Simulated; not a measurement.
## Single-point calculation of WSi₆ (part 1 of 2)

The run: single-point calculation of WSi₆ (slab, 7 atoms in the cell). Method and program: DFT PBEsol, scalar-relativistic, plane waves, PAW, spin-polarised.

The structure derives from an entry of the Crystallography Open Database. It belongs to a series of runs on one base structure; here: W lifted by -0.30 A from its best place. Figures and captions count atoms from 1; the log counts them from 0 in places.

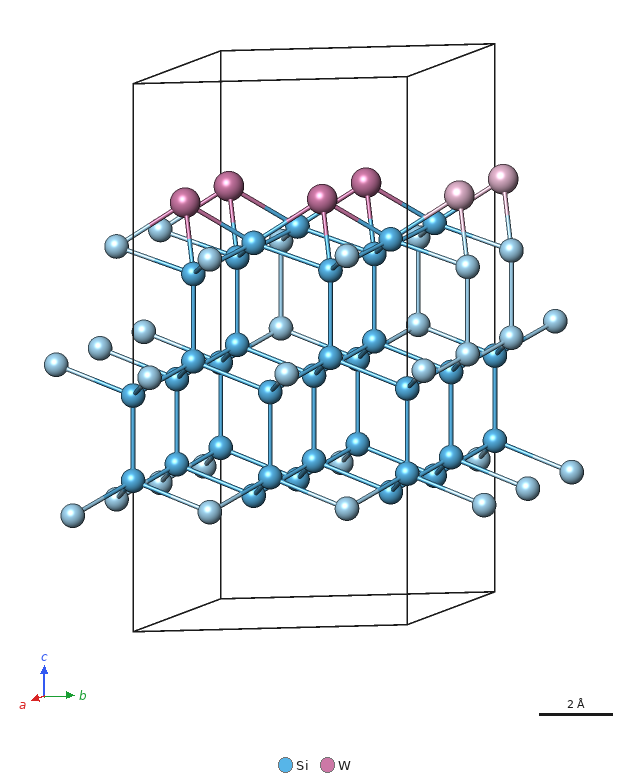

**Figure 1.** The structure as given in the input (ball-and-stick view of the 2 × 2 repeat of the cell, with the vacuum cut short, seen slightly off an axis; neighbours outside the cell are drawn fainter). An atom can appear more than once, as a periodic image. Near neighbours in the periodic cell (some may lie outside the picture): Si has 3 Si at 2.35 Å; Si has 4 Si at 2.35 to 2.41 Å; Si has 4 Si at 2.32 to 2.41 Å and 1 W at 2.14 Å; Si has 3 Si at 2.32 Å and 2 W at 2.24 Å; W has 3 Si at 2.14 to 2.24 Å.

Input
```yaml
crystal:
  lattice:
    - [3.8417168285, 0.0, 0.0]
    - [-1.9208584143, 3.3270243676, 0.0]
    - [0.0, 0.0, 26.0576844746]
  atoms:
    - { symbol: Si, position: [0.3333333333, 0.6666666666, 0.3261993601] }
    - { symbol: Si, position: [0.0, 0.0, 0.3562936366] }
    - { symbol: Si, position: [0.0, 0.0, 0.4465764664] }
    - { symbol: Si, position: [0.6666666667, 0.3333333334, 0.4759187094] }
    - { symbol: Si, position: [0.6666666667, 0.3333333334, 0.5684833007] }
    - { symbol: Si, position: [0.3333333333, 0.6666666666, 0.5943515509] }
    - { symbol: W, position: [0.3333333333, 1.1666666666, 0.6388938948], spin: 4.0 }
basis:
  ecutwfc: 420
kpoints:
  mp_grid: { grid: [9, 9, 1] }
hamiltonian:
  xc: pbesol
scf:
  occupations: { method: gaussian, width: 0.05 }
output:
  forces: true
  stress: true
  eigenvalues: true
  populations: true
  write_density: true
  write_potential: true
  elf: true
  volumetric_format: npy
magnetization:
  spin_polarized: true
efield:
  axis: 3
  dipole_correction: true
  ramp_width: 0.04
```

Run as:
```bash
dft run input.yaml --threads 1 --pin off --max-ram 2560MiB --backend cpu --events-out ev --progress --plain --runs-dir out
```

What the program printed
```
Engine: dft, x86_64-unknown-linux-gnu
Pseudopotentials: kind: paw
Pseudopotential: Si, paw, valence charge 4, recommended cutoff 420 eV (normal), Si.paw
Pseudopotential: W, paw, valence charge 14, recommended cutoff 420 eV (normal), W.paw
Functional definition: PBEsol
  exchange = pbesol_x
  correlation = pbesol_c
Crystal: 7 atoms, lattice volume = 333.056 Å³
Basis set: ecut = 420 eV, 6519 PW (Γ), exchange–correlation on 54×54×360 points (8 copies of the dense FFT grid, shifted against one another)
Bands: 28, of which v1, the nominal top of the filled ones, is band 19 counted from 1 (18 counted from 0)
Symmetry: 2 space group operations
k-points: 25 of 81 (time reversal used)
Non-local potential: Si, projectors of the file, l = 0: 2, l = 1: 2, l = 2: 2
Non-local potential: W, projectors of the file, l = 0: 3, l = 1: 2, l = 2: 2, l = 3: 1
PAW form: soft (Blöchl's): semilocal exchange-correlation on the pseudo side does not see the compensation charge
PAW frozen core: Si, regenerated for the run's functional, and the local potential with it (the file was generated under x = pbe(κ = 0.804, μ = 0.2195149727645171), c = pbe(β = 0.06672455060314922))
PAW frozen core: W, regenerated for the run's functional, and the local potential with it (the file was generated under x = pbe(κ = 0.804, μ = 0.2195149727645171), c = pbe(β = 0.06672455060314922))
PAW one-centre angular grid: Si, 110 points (default); XC on 64 Gauss nodes
PAW one-centre angular grid: W, 590 points (default); XC on 64 Gauss nodes
Initial density: superposition of atomic densities (neutral atoms: chi_scale 0, normalization atom)
Starting moments: Σ|m| = 4 μB on 1 of 7 sites
Initial wavefunctions: pseudopotential atomic-orbital guess
Functional: x = pbesol(κ = 0.804, μ = 0.12345679012345678), c = pbesol(β = 0.046)
SCF iter   1: F=—  HF=-13981.033249 eV  |F-HF|=—  |Δ(HF+E_count)|=         —  Δρ=3.05e-2 (↑2.99e-2 ↓3.05e-2)  dr2=1.44e1  dr2_m=1.73e0  M=1.031 μB ∫|m|=1.142 μB  β_m=0.40  ethr=3.10e-3  p=0.000 e·Å  D=5.26e-7 V/Å  ΔV_dip=-0.00 eV  dr2_dipole=1.51e-1  V_vac-E_F(+/−)=6.40/6.40 eV  ⟨swp⟩=10.5  Hψ=9813  notcnv=0  defer=2
Mixer restart at iter 1: flushing history
efield: sawtooth ramp at fractional position 0.9625 (placed from the atoms, in the widest stretch of the axis that holds none; the zero of the levels goes with the place), width 0.0400; the density the first Hamiltonian is built on has a dipole p = 0.000 e·Å; the dipole correction subtracts the counter field D = 5.26e-7 V/Å, which shifts the + side's vacuum level by -0.00 eV against the − side's; the planar-averaged density in the ramp window peaks in size at 1.2e-6 e/Å³
preconditioner: auto → LDOS  [metal: Δε(μ)=0.013 eV  Ē_g=7.453 eV  σ=0.050 eV  W_gap=0.15  n_scr=20 (ndim 8)  ℏωp=11.1 eV  f_vac=0.516  D(μ)=7.79/eV (n_scr^D=58)]
spin=Collinear: LDOS preconditioning applied to the charge; magnetization (m = ρ↑ − ρ↓) channel mixes plain (no charge-response kernel on spin).
SCF iter   2: F=—  HF=-13979.386632 eV  |F-HF|=—  |Δ(HF+E_count)|=    1.65e0  Δρ=2.07e-2 (↑2.07e-2 ↓2.02e-2)  dr2=7.36e0  dr2_m=8.40e-1  M=0.684 μB ∫|m|=0.804 μB  β_m=0.52  ethr=3.10e-3  p=0.046 e·Å  D=2.50e-2 V/Å  ΔV_dip=-0.65 eV  dr2_dipole=3.83e-1  V_vac-E_F(+/−)=5.54/6.19 eV  ⟨swp⟩=3.0  Hψ=3221  notcnv=0  defer=131
density mixer auto → msr1: a metal under ldos (density of states about μ 1.13 of a free-electron gas's, 20 screened modes)
SCF iter   3: F=—  HF=-13978.258719 eV  |F-HF|=—  |Δ(HF+E_count)|=    1.13e0  Δρ=5.49e-3 (↑5.49e-3 ↓5.19e-3)  dr2=3.10e0  dr2_m=3.57e-2  M=0.247 μB ∫|m|=0.318 μB  β_m=0.63  ethr=3.10e-3  p=0.103 e·Å  D=5.62e-2 V/Å  ΔV_dip=-1.46 eV  dr2_dipole=1.44e0  V_vac-E_F(+/−)=4.22/5.69 eV  ⟨swp⟩=3.2  Hψ=2860  notcnv=0  defer=131
SCF iter   4: F=—  HF=-13978.120737 eV  |F-HF|=—  |Δ(HF+E_count)|=   1.38e-1  Δρ=2.77e-3 (↑2.47e-3 ↓2.77e-3)  dr2=9.27e-1  dr2_m=5.23e-3  M=0.276 μB ∫|m|=0.319 μB  β_m=0.80  ethr=3.10e-3  p=0.085 e·Å  D=4.62e-2 V/Å  ΔV_dip=-1.20 eV  dr2_dipole=4.74e-1  V_vac-E_F(+/−)=4.24/5.44 eV  ⟨swp⟩=1.1  Hψ=1806  notcnv=0  defer=128
SCF iter   5: F=—  HF=-13978.095180 eV  |F-HF|=—  |Δ(HF+E_count)|=   2.56e-2  Δρ=1.44e-3 (↑7.61e-4 ↓1.44e-3)  dr2=8.48e-2  dr2_m=2.20e-3  M=0.463 μB ∫|m|=0.480 μB  β_m=0.89  ethr=2.44e-3  p=0.057 e·Å  D=3.10e-2 V/Å  ΔV_dip=-0.81 eV  dr2_dipole=3.31e-2  V_vac-E_F(+/−)=4.28/5.09 eV  ⟨swp⟩=1.0  Hψ=1402  notcnv=0  defer=149
SCF iter   6: F=—  HF=-13978.104025 eV  |F-HF|=—  |Δ(HF+E_count)|=         —  Δρ=1.15e-3 (↑6.32e-4 ↓1.15e-3)  dr2=2.56e-2  dr2_m=1.93e-3  M=0.593 μB ∫|m|=0.629 μB  β_m=0.89  ethr=2.23e-4  p=0.042 e·Å  D=2.27e-2 V/Å  ΔV_dip=-0.59 eV  dr2_dipole=1.32e-2  V_vac-E_F(+/−)=4.28/4.87 eV  ⟨swp⟩=2.6  Hψ=1942  notcnv=0  defer=155
SCF iter   7: F=—  HF=-13978.109007 eV  |F-HF|=—  |Δ(HF+E_count)|=   4.98e-3  Δρ=7.45e-4 (↑3.65e-4 ↓7.45e-4)  dr2=1.72e-2  dr2_m=7.98e-4  M=0.661 μB ∫|m|=0.713 μB  β_m=0.94  ethr=6.74e-5  p=0.034 e·Å  D=1.87e-2 V/Å  ΔV_dip=-0.49 eV  dr2_dipole=8.82e-3  V_vac-E_F(+/−)=4.28/4.76 eV  ⟨swp⟩=2.4  Hψ=2150  notcnv=0  defer=151
SCF iter   8: F=—  HF=-13978.111558 eV  |F-HF|=—  |Δ(HF+E_count)|=   2.55e-3  Δρ=2.22e-4 (↑2.22e-4 ↓2.09e-4)  dr2=6.73e-3  dr2_m=4.94e-5  M=0.693 μB ∫|m|=0.777 μB  β_m=0.87  ethr=4.53e-5  p=0.031 e·Å  D=1.68e-2 V/Å  ΔV_dip=-0.44 eV  dr2_dipole=2.84e-3  V_vac-E_F(+/−)=4.27/4.71 eV  ⟨swp⟩=2.3  Hψ=2147  notcnv=0  defer=151
SCF iter   9: F=—  HF=-13978.111450 eV  |F-HF|=—  |Δ(HF+E_count)|=   1.08e-4  Δρ=1.27e-4 (↑1.27e-4 ↓1.01e-4)  dr2=1.53e-3  dr2_m=2.31e-5  M=0.689 μB ∫|m|=0.784 μB  β_m=0.88  ethr=1.77e-5  p=0.031 e·Å  D=1.66e-2 V/Å  ΔV_dip=-0.43 eV  dr2_dipole=7.56e-4  V_vac-E_F(+/−)=4.27/4.71 eV  ⟨swp⟩=1.1  Hψ=1446  notcnv=0  defer=151
SCF iter  10: F=—  HF=-13978.111491 eV  |F-HF|=—  |Δ(HF+E_count)|=   4.09e-5  Δρ=7.75e-5 (↑7.00e-5 ↓7.75e-5)  dr2=5.01e-5  dr2_m=1.51e-5  M=0.675 μB ∫|m|=0.781 μB  β_m=0.94  ethr=4.02e-6  p=0.031 e·Å  D=1.67e-2 V/Å  ΔV_dip=-0.43 eV  dr2_dipole=1.82e-5  V_vac-E_F(+/−)=4.28/4.71 eV  ⟨swp⟩=1.4  Hψ=1457  notcnv=0  defer=151
SCF iter  11: F=—  HF=-13978.111526 eV  |F-HF|=—  |Δ(HF+E_count)|=   3.51e-5  Δρ=5.83e-5 (↑5.83e-5 ↓5.27e-5)  dr2=5.32e-5  dr2_m=8.48e-6  M=0.662 μB ∫|m|=0.779 μB  β_m=0.94  ethr=1.32e-7  p=0.031 e·Å  D=1.68e-2 V/Å  ΔV_dip=-0.44 eV  dr2_dipole=2.66e-5  V_vac-E_F(+/−)=4.28/4.72 eV  ⟨swp⟩=2.5  Hψ=2368  notcnv=0  defer=149
SCF iter  12: F=—  HF=-13978.111541 eV  |F-HF|=—  |Δ(HF+E_count)|=   1.53e-5  Δρ=4.37e-5 (↑3.88e-5 ↓4.37e-5)  dr2=4.23e-6  dr2_m=4.69e-6  M=0.652 μB ∫|m|=0.778 μB  β_m=0.97  ethr=1.32e-7  p=0.031 e·Å  D=1.70e-2 V/Å  ΔV_dip=-0.44 eV  dr2_dipole=1.81e-7  V_vac-E_F(+/−)=4.28/4.72 eV  ⟨swp⟩=2.5  Hψ=2132  notcnv=0  defer=149
SCF iter  13: F=—  HF=-13978.111554 eV  |F-HF|=—  |Δ(HF+E_count)|=   1.23e-5  Δρ=3.44e-5 (↑3.23e-5 ↓3.44e-5)  dr2=4.74e-6  dr2_m=2.98e-6  M=0.645 μB ∫|m|=0.781 μB  β_m=0.93  ethr=1.11e-8  p=0.031 e·Å  D=1.70e-2 V/Å  ΔV_dip=-0.44 eV  dr2_dipole=3.26e-7  V_vac-E_F(+/−)=4.28/4.72 eV  ⟨swp⟩=2.7  Hψ=2486  notcnv=0  defer=149
SCF iter  14: F=—  HF=-13978.111563 eV  |F-HF|=—  |Δ(HF+E_count)|=   9.77e-6  Δρ=9.28e-6 (↑9.28e-6 ↓5.91e-6)  dr2=1.72e-6  dr2_m=8.87e-8  M=0.629 μB ∫|m|=0.788 μB  β_m=0.92  ethr=1.11e-8  p=0.031 e·Å  D=1.70e-2 V/Å  ΔV_dip=-0.44 eV  dr2_dipole=5.89e-7  V_vac-E_F(+/−)=4.28/4.73 eV  ⟨swp⟩=3.3  Hψ=2869  notcnv=0  defer=147
SCF iter  15: F=—  HF=-13978.111564 eV  |F-HF|=—  |Δ(HF+E_count)|=   2.01e-7  Δρ=2.98e-6 (↑2.98e-6 ↓2.89e-6)  dr2=1.18e-7  dr2_m=1.83e-8  M=0.628 μB ∫|m|=0.788 μB  β_m=0.96  ethr=4.52e-9  p=0.031 e·Å  D=1.70e-2 V/Å  ΔV_dip=-0.44 eV  dr2_dipole=8.97e-9  V_vac-E_F(+/−)=4.28/4.72 eV  ⟨swp⟩=2.1  Hψ=2142  notcnv=0  defer=147
SCF iter  16: F=—  HF=-13978.111564 eV  |F-HF|=—  |Δ(HF+E_count)|=   8.03e-8  Δρ=1.61e-6 (↑1.40e-6 ↓1.61e-6)  dr2=4.92e-8  dr2_m=2.29e-9  M=0.629 μB ∫|m|=0.787 μB  β_m=0.82  ethr=3.10e-10  p=0.031 e·Å  D=1.70e-2 V/Å  ΔV_dip=-0.44 eV  dr2_dipole=2.43e-9  V_vac-E_F(+/−)=4.28/4.72 eV  ⟨swp⟩=2.4  Hψ=2374  notcnv=0  defer=147
SCF iter  17: F=—  HF=-13978.111564 eV  |F-HF|=—  |Δ(HF+E_count)|=   4.30e-9  Δρ=3.86e-7 (↑3.27e-7 ↓3.86e-7)  dr2=3.00e-9  dr2_m=1.68e-10  M=0.629 μB ∫|m|=0.787 μB  β_m=0.78  ethr=1.29e-10  p=0.031 e·Å  D=1.70e-2 V/Å  ΔV_dip=-0.44 eV  dr2_dipole=3.23e-11  V_vac-E_F(+/−)=4.28/4.72 eV  ⟨swp⟩=2.2  Hψ=2319  notcnv=0  defer=147
SCF iter  18: F=-13978.111564 eV  HF=-13978.111564 eV  |F-HF|=5.09e-10  |Δ(HF+E_count)|=   1.60e-9  Δρ=1.40e-7 (↑1.26e-7 ↓1.40e-7)  dr2=3.04e-10  dr2_m=2.29e-11  M=0.629 μB ∫|m|=0.787 μB  ethr=7.90e-12  p=0.031 e·Å  D=1.70e-2 V/Å  ΔV_dip=-0.44 eV  dr2_dipole=2.41e-13  V_vac-E_F(+/−)=4.28/4.72 eV  ⟨swp⟩=18.8  Hψ=12212  notcnv=0
SCF 1 converged in 18 iterations: F = -13978.111564 eV  dr2 = 3.04e-10
  greatest PAW one-centre occupation: 1.000 electrons in one spin orbital (limit 2), on the W atom at site 6 (counted from 0), in its partial waves of l = 0
```

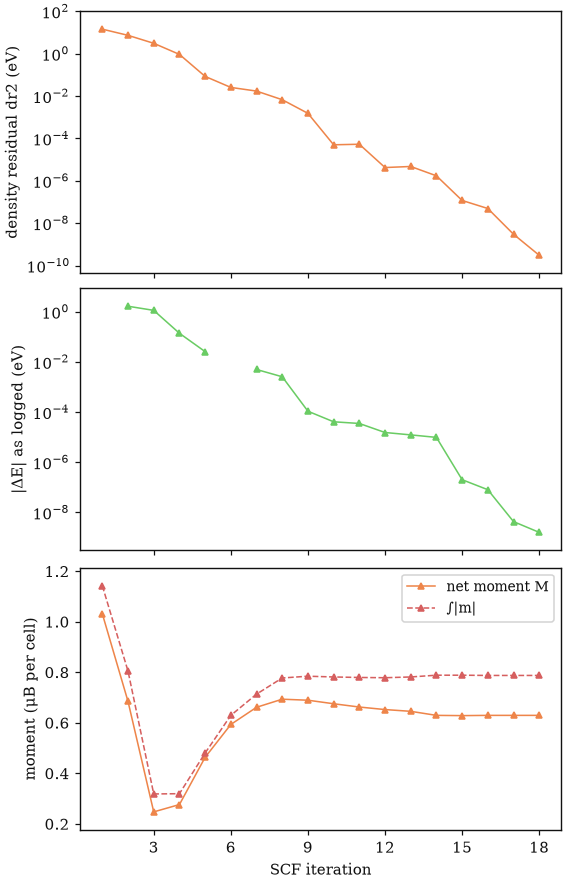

**Figure 2.** Convergence of the self-consistent field: density residual dr2, size of the energy change and magnetic moment against the SCF iteration. The residual falls almost steadily, with no more than small rises. The net moment goes from 1.0 to 0.6 μB per cell.

The PBEsol single point behind this (7 atoms in its input) needed 1.8 min (wall time) on one thread of Intel Xeon Platinum 8259CL (Skylake/Cascade Lake), with a peak memory of 0.79 GiB. The host was shared, and the program was a development build.
